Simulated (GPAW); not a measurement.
## Optical response of SnO2 (Cassiterite)

Aim: the dielectric function of SnO2 (Cassiterite), and the optical constants that follow from it.

Program: GPAW 26.7.0. Level of theory: DFT, LDA, plane-wave PAW (GPAW data sets), scalar-relativistic, RPA, optical limit. Results are calculated unless marked as measured.

### Step 1. The starting structure

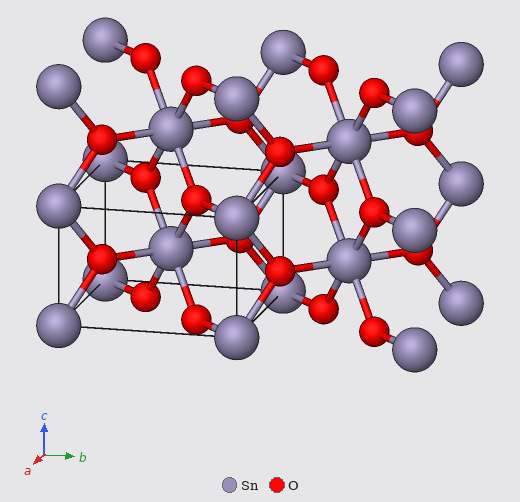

Start, viewed slightly off an axis; tin purple, oxygen red. 1×2×2 cells are drawn. Some periodic images of atoms are drawn too.

### Step 2. Ground state

First the ground state: is it a metal or has it a gap?

This step: DFT, LDA, plane-wave PAW (GPAW data sets), scalar-relativistic, ground state (GPAW 26.7.0).

File gs.py:

```python
from ase import Atoms
from ase.dft.bandgap import bandgap
from gpaw import GPAW, PW, FermiDirac

atoms = Atoms(['Sn', 'Sn', 'O', 'O', 'O', 'O'],
              cell=[[4.738000000000, 0.000000000000, 0.000000000000],
                    [0.000000000000, 4.738000000000, 0.000000000000],
                    [0.000000000000, 0.000000000000, 3.186500000000]],
              scaled_positions=[[0.500000000000, 0.500000000000, 0.500000000000],
                                [0.000000000000, 0.000000000000, 0.000000000000],
                                [0.807100000000, 0.192900000000, 0.500000000000],
                                [0.692900000000, 0.692900000000, 0.000000000000],
                                [0.192900000000, 0.807100000000, 0.500000000000],
                                [0.307100000000, 0.307100000000, 0.000000000000]],
              pbc=[True, True, True])
atoms.calc = GPAW(mode=PW(500), xc='LDA', kpts={'size': (5, 5, 7), 'gamma': True},
                  occupations=FermiDirac(0.05), maxiter=150, txt='gs.txt')
print('energy (eV)', atoms.get_potential_energy())
print('Fermi level (eV)', atoms.calc.get_fermi_level())
print('valence electrons', atoms.calc.get_number_of_electrons())
print('gap (eV)', bandgap(atoms.calc, output=None)[0])
print('direct gap (eV)', bandgap(atoms.calc, direct=True, output=None)[0])
atoms.calc.write('gs.gpw')
```

Started as:

```bash
$ OMP_NUM_THREADS=1 python gs.py
```

Numbers of over 12 decimals in the logs are rounded to 6 here.

Log:

```text
__  _  _
 | _ |_)|_||  |
 |__||  | ||/\| - 26.7.0

Versions:
  Python: 3.12.14
  ASE:    3.29.0
  Numpy:  2.5.5
  Scipy:  1.18.1
  Libxc:  7.0.0

Input parameters:
  mode=PW(ecut=500.0),
  kpts=MonkhorstPack(size=(5, 5, 7), gamma=True),
  maxiter=150,
  occupations=Occupations(name='fermi-dirac', width=0.05, fixmagmom=False),
  xc=XC(name='LDA')

Diagonalizing LCAO Hamiltonian
Converting LCAO to pw mode
    .-----------.
   /|           |
  / |           |
 *  | O         |
 |  .---Sn-O----.
 | /       O   /
 |/   O       /
 Sn----------*

Atoms  # Å, Bohr magnetons
|   | symbol |        x |        y |        z |    initial magnetic moments |
| 0 |     Sn | 2.369000 | 2.369000 | 1.593250 | ( 0.0000,  0.0000,  0.0000) |
| 1 |     Sn | 0.000000 | 0.000000 | 0.000000 | ( 0.0000,  0.0000,  0.0000) |
| 2 |      O | 3.824040 | 0.913960 | 1.593250 | ( 0.0000,  0.0000,  0.0000) |
| 3 |      O | 3.282960 | 3.282960 | 0.000000 | ( 0.0000,  0.0000,  0.0000) |
| 4 |      O | 0.913960 | 3.824040 | 1.593250 | ( 0.0000,  0.0000,  0.0000) |
| 5 |      O | 1.455040 | 1.455040 | 0.000000 | ( 0.0000,  0.0000,  0.0000) |

Unit cell  # Å
| periodic |        x |        y |        z |  lengths |    angles |
|      yes | 4.738000 | 0.000000 | 0.000000 | 4.738000 | 90.000000 |
|      yes | 0.000000 | 4.738000 | 0.000000 | 4.738000 | 90.000000 |
|      yes | 0.000000 | 0.000000 | 3.186500 | 3.186500 | 90.000000 |

Number of symmetries: 8
Symmetry operations  # r_c * U_cc + t_c -> r_c
|   | kind |            matrix            |
| 0 |  E   |  1, 0, 0,  0, 1, 0,  0, 0, 1 |
| 1 |  σ   |  1, 0, 0,  0, 1, 0,  0, 0,-1 |
| 2 |  σ   |  0, 1, 0,  1, 0, 0,  0, 0, 1 |
| 3 |  C2  |  0, 1, 0,  1, 0, 0,  0, 0,-1 |
| 4 |  σ   |  0,-1, 0, -1, 0, 0,  0, 0, 1 |
| 5 |  C2  |  0,-1, 0, -1, 0, 0,  0, 0,-1 |
| 6 |  C2  | -1, 0, 0,  0,-1, 0,  0, 0, 1 |
| 7 |  i   | -1, 0, 0,  0,-1, 0,  0, 0,-1 |

BZ-sampling:
  Number of BZ points: 175
  Number of IBZ points: 36

  Monkhorst-Pack size: [5, 5, 7]
  Monkhorst-Pack shift: [0, 0, 0]

K-points  # in reciprocal-cell coordinates
|     |                                coordinates |     weight |
|   0 | (  0.00000000,   0.00000000,   0.00000000) | 0.00571429 |
|   1 | (  0.00000000,   0.00000000,   0.14285714) | 0.01142857 |
|   2 | (  0.00000000,   0.00000000,   0.28571429) | 0.01142857 |
|   3 | (  0.00000000,   0.00000000,   0.42857143) | 0.01142857 |
|   4 | (  0.20000000,  -0.20000000,   0.00000000) | 0.01142857 |
|   5 | (  0.20000000,  -0.20000000,   0.14285714) | 0.02285714 |
|   6 | (  0.20000000,  -0.20000000,   0.28571429) | 0.02285714 |
|   7 | (  0.20000000,  -0.20000000,   0.42857143) | 0.02285714 |
|   8 | (  0.20000000,   0.00000000,   0.00000000) | 0.02285714 |
|   9 | (  0.20000000,   0.00000000,   0.14285714) | 0.04571429 |
| ... |                                            |            |
|  35 | (  0.40000000,   0.40000000,   0.42857143) | 0.02285714 |

Plane wave coefficients: 1843
Cutoff: 500.0 eV

Spin-components: 1 (collinear spins)
Bands:           34
Projectors:      32
Spin-degeneracy: 2
Datatype:        complex128

Parallelization:
  kpt:    1
  domain: 1
  band:   1

Density:
  Valence electrons: 52.0
  Components: 1
  Grid points: [25 25 18]
  Charge: 0.0  # |e|

Potential:
  Grid points: [25 25 18]

species:
  Sn:
    name:    Tin
    id:
    Z:       50.0
    valence: 14
    core:    36
    charge:  0.0  # [|e|]
    compensation charges:
      type: gauss
      rc: 0.38  # [Å]
      lmax: 2
    cutoffs:
      filter: 2.23  # [Å]
      core: 2.35  # [Å]
    projectors
    | kind |    occ | energy [eV] | rcut [Å] |
    |   5s |  2.000 |     -10.799 |    1.201 |
    |   5p |  2.000 |      -3.869 |    1.270 |
    |   4d | 10.000 |     -25.910 |    1.185 |
    |    s |        |      16.413 |    1.201 |
    |    p |        |      23.342 |    1.270 |
    |    d |        |       1.302 |    1.185 |

    Using partial waves for Sn as LCAO basis

  O:
    name:    Oxygen
    id:
    Z:       8.0
    valence: 6
    core:    2
    charge:  0.0  # [|e|]
    compensation charges:
      type: gauss
      rc: 0.21  # [Å]
      lmax: 2
    cutoffs:
      filter: 1.17  # [Å]
      core: 0.83  # [Å]
    projectors
    | kind |    occ | energy [eV] | rcut [Å] |
    |   2s |  2.000 |     -23.752 |    0.688 |
    |   2p |  4.000 |      -9.195 |    0.598 |
    |    s |        |       3.459 |    0.688 |
    |    p |        |      18.016 |    0.598 |
    |    d |        |       0.000 |    0.619 |

    Using partial waves for O as LCAO basis

Reference energy: -343842.805895  # eV

eigensolver:
  PPCG
  Converge bands: occupied
  niter=2

density mixing:
  MSR1-Mixer
  Pratt-step length: 0.05
  Maximum mixing coefficient: 0.75
  Old densities: 10
  SVD Regularization: 0.005
  Good broyden scale: 1.0
  Trust region scale: 1.0
  Backstep threshold: 4.0
  History deletion threshold: 6.0
  Fourier metric: weight=20.0, sigma=0.015

occupation numbers:
  Fermi-Dirac:
    width: 0.0500  # eV

poisson solver:
  ecut: 4000.0  # eV

xc functional:
  name: None

convergence criteria:
- Maximum [total energy] change in last 3 cyles: 0.0005 eV / valence electron
- Maximum integral of absolute [dens]ity change: 0.0001 electrons / valence electron
- Maximum integral of absolute [eigenst]ate change: 4e-08 eV^2 / valence electron
maximum number of iterations: 150

SCF iterations
|iter     |      energy | eigst |  dens |
|iter:   1||  -47.585848 | +0.17 |       |
|iter:   2||  -46.195894 | -1.36 | -0.90 |
|iter:   3||  -42.257747 | -0.48 | -0.95 |
|iter:   4||  -42.202478 | -2.90 | -1.52 |
|iter:   5||  -42.190124 | -3.45 | -1.84 |
|iter:   6||  -42.190240c| -4.77 | -2.98 |
|iter:   7||  -42.190236c| -4.85 | -3.35 |
|iter:   8||  -42.190224c| -5.85 | -3.56 |
|iter:   9||  -42.190224c| -7.59c| -4.47c|

Converged in 9 steps
SCF loop duration: 35.893 s (3.988 s/step)
Energy contributions relative to reference atoms: (reference = -343842.805895)

Energy contributions:
  Kinetic:          57.055871
  Coulomb:         -47.692966
  Zero:             -0.687477
  External:          0.000000
  Xc:              -50.865652
  Entropy:          -0.000000
  Spinorbit:         0.000000
  ----------------------------
  Free energy:     -42.190224
  Extrapolated:    -42.190224

dipole moment: (-15.613589, -15.613589, -28.382240)  # |e|*Ang

Fermi level: 6.287
Eigenvalues  # (at kpt = [0.000, 0.000, 0.000])
| band index |      eig [eV] | occ [0-2] |
|          0 |       -15.270 |     2.000 |
|        ... |               |           |
|         18 |         2.551 |     2.000 |
|         19 |         3.609 |     2.000 |
|         20 |         3.758 |     2.000 |
|         21 |         4.486 |     2.000 |
|         22 |         4.486 |     2.000 |
|         23 |         4.916 |     2.000 |
|         24 |         4.916 |     2.000 |
|         25 |         5.716 |     2.000 |
|         26 |         6.849 |     0.000 |
|         27 |        11.649 |     0.000 |
|         28 |        11.822 |     0.000 |
|         29 |        11.822 |     0.000 |
|         30 |        15.837 |     0.000 |
|         31 |        16.039 |     0.000 |
|         32 |        17.571 |     0.000 |
|         33 |        20.719 |     0.000 |

Gap: 1.133 eV
Transition (v -> c):
  (s=0, k=0, n=25, [0.00, 0.00, 0.00]) -> (s=0, k=0, n=26, [0.00, 0.00, 0.00])
No difference between direct/indirect transitions

--- standard output ---
energy (eV) -42.190224
Fermi level (eV) 6.287170
valence electrons 52.0
gap (eV) 1.132899
direct gap (eV) 1.132899
```

Run time: 41 s. Hardware: 1 thread of Arm Neoverse V1, shared host; peak memory 0.19 GiB.

Read-outs, printed or worked out from the files:

| Quantity | Value |
| --- | --- |
| energy | -42.19 eV |
| Fermi energy | 6.287 eV |
| gap on the k-mesh | 1.133 eV |
| direct gap on the mesh | 1.133 eV |
| electrons | 52 |

There is a gap, 1.13 eV on this mesh (points off the mesh can give less), so no carriers' term is needed.

### Step 3. Bands for the response

At the fixed density, many empty bands are solved on the mesh of the response, since the spectrum sums over them.

This step: DFT, LDA, plane-wave PAW (GPAW data sets), scalar-relativistic, bands at fixed density (GPAW 26.7.0).

File nscf.py:

```python
from ase.dft.bandgap import bandgap
from gpaw import GPAW, FermiDirac

calc = GPAW('gs.gpw').fixed_density(kpts={'size': (7, 7, 9), 'gamma': True}, nbands=66, convergence={'bands': 60},
                                    occupations=FermiDirac(0.001), txt='nscf.txt')
print('gap (eV)', bandgap(calc, output=None)[0])
print('direct gap (eV)', bandgap(calc, direct=True, output=None)[0])
print('top band over the Fermi level (eV)', min(calc.get_eigenvalues(kpt=k)[59] for k in range(len(calc.get_ibz_k_points()))) - calc.get_fermi_level())
calc.write('full.gpw', mode='all')
```

Started as:

```bash
$ OMP_NUM_THREADS=1 python nscf.py
```

Log:

```text
Diagonalizing LCAO Hamiltonian
Converting LCAO to pw mode
convergence criteria:
- Maximum integral of absolute [eigenst]ate change: 4e-08 eV^2 / valence electron
maximum number of iterations: 150

SCF iterations
|iter     |      energy | eigst |  dens |
|iter:   1||             | +3.17 |       |
|iter:   2||             | +1.98 |       |
|iter:   3||             | +0.81 |       |
|iter:   4||             | -0.27 |       |
|iter:   5||             | -0.98 |       |
|iter:   6||             | -1.63 |       |
|iter:   7||             | -2.19 |       |
|iter:   8||             | -2.80 |       |
|iter:   9||             | -3.38 |       |
|iter:  10||             | -3.98 |       |
|iter:  11||             | -4.57 |       |
|iter:  12||             | -5.17 |       |
|iter:  13||             | -5.74 |       |
|iter:  14||             | -6.19 |       |
|iter:  15||             | -6.54 |       |
|iter:  16||             | -6.86 |       |
|iter:  17||             | -7.14 |       |
|iter:  18||             | -7.43c|       |
SCF steps: 18
  __  _  _
 | _ |_)|_||  |
 |__||  | ||/\| - 26.7.0

Versions:
  Python: 3.12.14
  ASE:    3.29.0
  Numpy:  2.5.5
  Scipy:  1.18.1
  Libxc:  7.0.0

Input parameters:
  mode=PW(ecut=500.0),
  convergence={'bands': 60},
  gpts=array([25, 25, 18]),
  kpts=MonkhorstPack(size=(7, 7, 9), gamma=True),
  maxiter=150,
  nbands=66,
  occupations=Occupations(name='fermi-dirac', width=0.001, fixmagmom=False),
  parallel={},
  xc=XC(name='LDA')

--- standard output ---
gap (eV) 1.132899
direct gap (eV) 1.132899
top band over the Fermi level (eV) 29.965886
```

Wall time 4.8 min (1 thread); peak memory 0.35 GiB.

### Step 4. Dielectric function, RPA

Transitions between filled and empty bands, summed over the zone, give the optical response, so mesh, band count and broadening shape it.

The induced potential is part of this response.

This step: DFT, LDA, plane-wave PAW (GPAW data sets), scalar-relativistic, RPA, optical limit (GPAW 26.7.0).

File df.py:

```python
from gpaw.response.df import DielectricFunction

df = DielectricFunction('full.gpw', frequencies={'type': 'nonlinear', 'domega0': 0.03, 'omega2': 8},
                        ecut=50,
                        eta=0.15,
                        nbands=60,
                        txt='df.txt')
for direction in ['x', 'z']:
    df.get_dielectric_function(xc='RPA', direction=direction, filename=f'df_{direction}.csv')
```

Started as:

```bash
$ OMP_NUM_THREADS=1 python df.py
```

Log:

```text
Using integrator: PointIntegrator
NonLinearFrequencyDescriptor(from 0.000 to 53.918 eV, 475 points)
Nonperiodic BCs:  [False False False]
Using integrator: PointIntegrator
NonLinearFrequencyDescriptor(from 0.000 to 53.918 eV, 475 points)
Nonperiodic BCs:  [False False False]

Calculating chi0 body with:
    Ground state adapter containing:
    Number of spins: 1
    Number of kpoints: 441
    Number of irreducible kpoints: 80
    Number of completely occupied states: 26
    Number of partially occupied states: 26

    Linear response parametrization:
    q_c: [0.0, 0.0, 0.0]
    Number of frequency points: 475
    Planewave cutoff: 50.0
    Number of bands: 60
    Number of planewaves: 63
    Broadening (eta): 0.15

Integrating chi0 body.

Symmetries of q_c:
    Direct symmetries (Uq -> q): 8
    Indirect symmetries (TUq -> q): 0
In total 8 allowed symmetries.

80 groups of equivalent kpoints. 81.859410% reduction.

Integral kind: spectral function

Calculating chi0 optical extensions with:
    Ground state adapter containing:
    Number of spins: 1
    Number of kpoints: 441
    Number of irreducible kpoints: 80
    Number of completely occupied states: 26
    Number of partially occupied states: 26

    Linear response parametrization:
    Number of frequency points: 475
    Planewave cutoff: 50.0
    Number of bands: 60
    Number of planewaves: 63
    Broadening (eta): 0.15
Integrating chi0 head and wings.

Symmetries of q_c:
    Direct symmetries (Uq -> q): 8
    Indirect symmetries (TUq -> q): 0
In total 8 allowed symmetries.

80 groups of equivalent kpoints. 81.859410% reduction.

Integral kind: spectral function wings
```

Wall time 48 s (1 thread); peak memory 0.32 GiB.

This step gave:

| Quantity | Value |
| --- | --- |
| electronic dielectric constant ε∞, mean over x, y and z (by symmetry where fewer were run) | 4.422 |

Some rows of df_x.csv (energy; Re and Im without local fields; Re and Im with them):

```text
0.000000, 4.429199, 0.000000, 4.324957, 0.000000
0.429336, 4.450350, 0.015273, 4.346138, 0.015299
0.878195, 4.524402, 0.036613, 4.420358, 0.036721
1.347938, 4.694683, 0.085197, 4.591303, 0.085602
1.840057, 5.034139, 0.523285, 4.934383, 0.527340
2.356191, 5.114580, 0.702711, 5.017151, 0.707002
2.898142, 4.861659, 1.241391, 4.763265, 1.267873
3.467895, 4.375376, 1.183496, 4.234156, 1.208756
4.067647, 4.619960, 1.203994, 4.478446, 1.231472
4.699832, 4.579546, 1.483952, 4.425860, 1.516765
5.367152, 4.952060, 1.446073, 4.726097, 1.454778
6.072622, 4.793360, 2.932671, 4.514864, 2.933964
6.819608, 3.519955, 4.382414, 3.468009, 4.149572
7.611886, 2.609853, 2.511309, 2.366915, 2.531621
8.453705, 3.738861, 2.864155, 3.507743, 2.726306
9.349861, 2.947541, 4.176195, 2.718457, 3.864839
10.305790, 1.335204, 3.450460, 1.357826, 3.335734
11.327680, 1.586989, 3.097177, 1.409518, 2.884116
12.422601, 1.996684, 2.762660, 1.664880, 2.383313
13.598673, 1.378551, 3.877342, 1.532543, 3.249111
```

The Im ε has structure finer than the step of the table below, so its rows give means over 1 eV, whole bins alone (the curve runs from 0 to 14.0 eV). Peaks (eV: height): E ∥ x 6.8: 4.15, 9.6: 4.20, 11.4: 2.91; E ∥ z 8.7: 7.93.

Sum at mesh points, not converged in k; values under the direct gap are tails of Lorentzian lines. Im ε against photon energy; means over each step:

```csv
photon energy (eV),E ∥ x,E ∥ z
1,0.0525,0.0251
2,0.504,0.0782
3,1.20,0.630
4,1.27,1.45
5,1.56,2.08
6,2.76,2.99
7,3.60,3.92
8,2.54,6.44
9,3.57,5.98
10,3.67,4.19
11,2.74,2.64
12,2.29,1.95
13,2.70,2.48
```

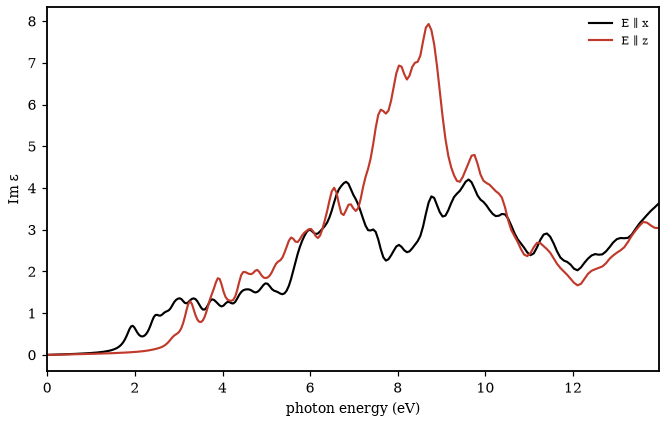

Im ε against photon energy.

The reflectivity at normal incidence has structure finer than the step of the table below, so its rows give means over 1 eV, whole bins alone (the curve runs from 0 to 14.0 eV). Peaks (eV: height): E ∥ x 2.4: 15.0, 6.8: 20.7, 8.8: 19.2, 9.7: 21.6, 11.5: 17.0; E ∥ z 8.9: 37.3, 10.4: 31.1.

Sum at mesh points, not converged in k. Table of reflectivity at normal incidence by photon energy; means over each step:

```
photon energy (eV)  E ∥ x (%)  E ∥ z (%)
                 1       12.8       13.6
                 2       14.2       14.6
                 3       14.2       16.7
                 4       13.8       17.6
                 5       14.6       18.3
                 6       18.1       20.0
                 7       18.5       22.1
                 8       14.0       28.4
                 9       18.4       32.7
                10       20.0       29.0
                11       16.1       23.5
                12       13.0       15.0
                13       14.6       14.2
```

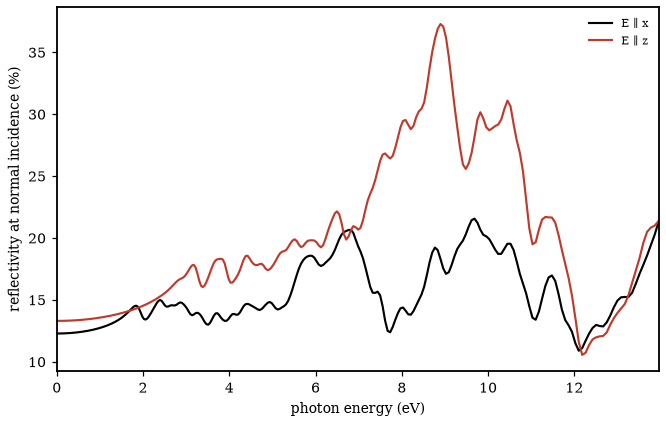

Reflectivity at normal incidence, plotted against photon energy.

The loss function −Im 1/ε at q → 0 has structure finer than the step of the table below, so its rows give means over 1 eV, whole bins alone (the curve runs from 0 to 14.0 eV). Peaks (eV: height): E ∥ x 7.6: 0.211, 11.0: 0.337, 11.7: 0.363; E ∥ z 12.0: 0.540.

Sum at mesh points, not converged in k; values under the direct gap are tails of Lorentzian lines. The loss function −Im 1/ε at q → 0 by energy loss; means over each step:

```csv
energy loss (eV),E ∥ x,E ∥ z
1,0.00257,0.00113
2,0.0212,0.00306
3,0.0535,0.0196
4,0.0589,0.0425
5,0.0678,0.0581
6,0.0886,0.0747
7,0.162,0.0856
8,0.166,0.106
9,0.164,0.174
10,0.234,0.238
11,0.307,0.377
12,0.327,0.465
13,0.267,0.325
```

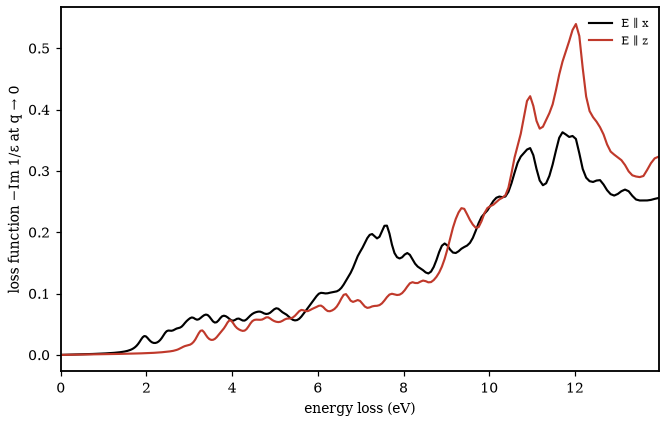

Loss function −Im 1/ε at q → 0, plotted against energy loss.

Sum at mesh points, not converged in k; values under the direct gap are tails of Lorentzian lines. Table of Im ε, E ∥ x by photon energy; read off at these points:

| photon energy (eV) | without local fields | with local fields |
| --- | --- | --- |
| 0.00 | 0 | 0 |
| 0.50 | 0.0181 | 0.0181 |
| 1.00 | 0.0449 | 0.0450 |
| 1.50 | 0.124 | 0.125 |
| 2.00 | 0.629 | 0.636 |
| 2.50 | 0.948 | 0.959 |
| 3.00 | 1.32 | 1.35 |
| 3.50 | 1.13 | 1.15 |
| 4.00 | 1.15 | 1.17 |
| 4.50 | 1.54 | 1.56 |
| 5.00 | 1.65 | 1.71 |
| 5.50 | 1.63 | 1.62 |
| 6.00 | 2.98 | 2.99 |
| 6.50 | 3.69 | 3.48 |
| 6.76 | 4.39 | 4.11 |
| 6.82 | 4.38 | 4.15 |
| 7.00 | 3.96 | 3.81 |
| 7.50 | 2.90 | 2.94 |
| 8.00 | 2.73 | 2.62 |
| 8.50 | 2.97 | 2.82 |
| 8.77 | 3.93 | 3.80 |
| 9.00 | 3.46 | 3.35 |
| 9.50 | 4.37 | 4.07 |
| 9.62 | 4.47 | 4.20 |
| 10.00 | 3.86 | 3.61 |
| 10.50 | 3.30 | 3.29 |
| 11.00 | 2.53 | 2.42 |
| 11.40 | 3.10 | 2.91 |
| 11.50 | 2.95 | 2.79 |
| 12.00 | 2.26 | 2.09 |
| 12.50 | 2.81 | 2.42 |
| 13.00 | 3.42 | 2.78 |
| 13.50 | 3.77 | 3.13 |

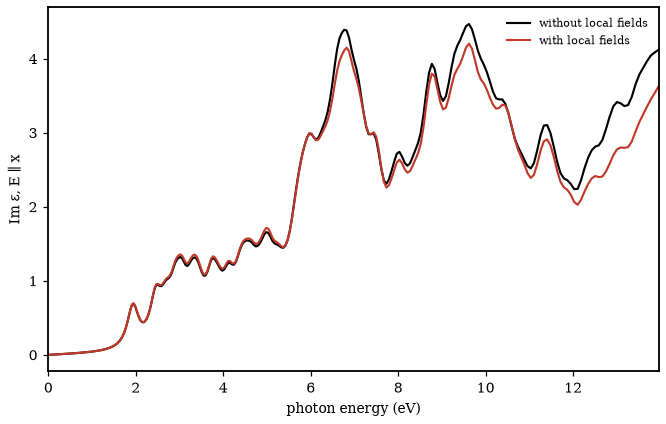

Im ε, E ∥ x, plotted against photon energy.

From ε follow the optical constants at some laser and lamp lines:

```csv
wavelength (nm),n x,k x,R (%) x,1/α x,n z,k z,R (%) z,1/α z
1064,2.12,0.014,12.9,6.0 µm,2.17,0.007,13.7,12 µm
633,2.17,0.158,13.9,318 nm,2.23,0.015,14.5,3.3 µm
532,2.24,0.143,14.8,295 nm,2.27,0.024,15.1,1.7 µm
450,2.20,0.240,14.6,149 nm,2.36,0.063,16.4,569 nm
365,2.09,0.315,13.4,92 nm,2.32,0.198,16.1,147 nm
308,2.13,0.278,13.7,88 nm,2.30,0.328,16.4,75 nm
248,2.15,0.398,14.7,50 nm,2.38,0.388,17.7,51 nm
```

Below the direct gap, k and the depth come from the tails of the Lorentzian lines, not from transitions.

Rows near the edge hang on the gap, which this functional as a rule makes too small, and phonon-assisted absorption is left out.

### Step 5. Summary of results

```yaml
electronic_dielectric_constant_eps_infinity_mean_over_x_y_and_z_by_symmetry_where_fewer_were_run_rpa: 4.42
```

In words: At this level (LDA, RPA) SnO2 has a mean ε∞ = 4.42 and n = 2.10 at 1550 nm (E ∥ x). On the mesh the gap is 1.13 eV and the least direct gap 1.13 eV. Local fields change the static value along x from 4.43 to 4.33 (-2 %). The static values by axis are 4.33 (x), 4.62 (z). Excitons and phonon-assisted transitions are missing; LDA gaps are as a rule too small, which pulls the onset down and ε∞ up. Spin-orbit coupling is left out although heavy atoms are present. In this version of GPAW the matrix elements of the optical limit are incomplete, which can lower ε − 1 by up to a tenth where first-row anions or d states rule, and shift it by more in d metals. The sum runs over mesh points 0.22 Å⁻¹ apart with no interpolation, so peaks are partly noise of the mesh; over so small a direct gap single mesh points weigh heavily, so ε∞, n and their changes from run to run can be far off.

[Machine, clock and banner lines and Python warnings are left out of the logs.]

[Logs are printed without paths, hosts, clocks, repeated set-up lines and the standing remarks that a program may print on its own settings, such as how far it seeks lower states.]

[Hosts, paths, dates, database ids (printed as entryN), source tags and the programs' standing remarks are cut or masked in the printed files.]
